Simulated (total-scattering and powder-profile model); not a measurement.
# When intensities mislead: texture in CH₂ClF

CH₂ClF (space group P2₁, No. 4); a = 5.021 Å, b = 4.148 Å, c = 6.768 Å and β = 108.2°. The lines were simulated for X-rays of 0.6887 Å, once for crystallites that point in all directions alike and once for a sample with a preferred orientation. Lines that stand closer than their width are drawn as one, and each pattern is scaled to its own strongest.

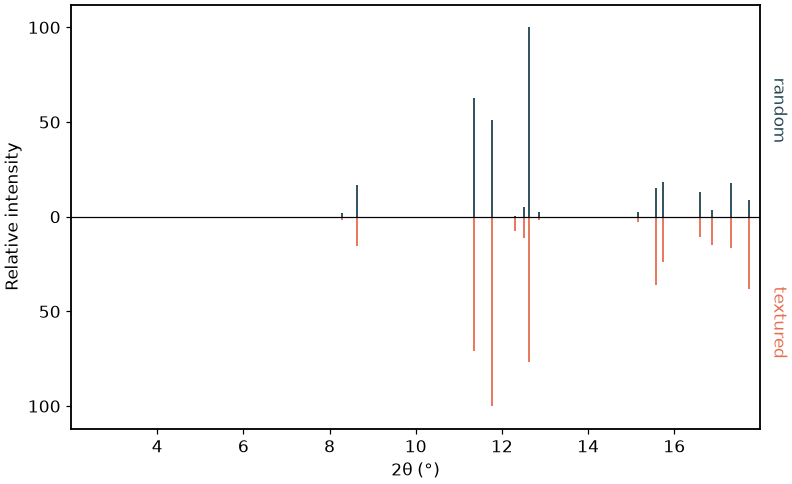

(101) at 11.8° changes most, from 51 % to 100 % of the strongest peak. The texture follows the March–Dollase function with parameter 0.5, under 1: crystallites lie mostly with (001) planes parallel to the sample's surface, as plates do, and reflections of planes near to them gain. Positions don't change, so such a pattern still fits the lattice but not the intensities that the structure alone would give.
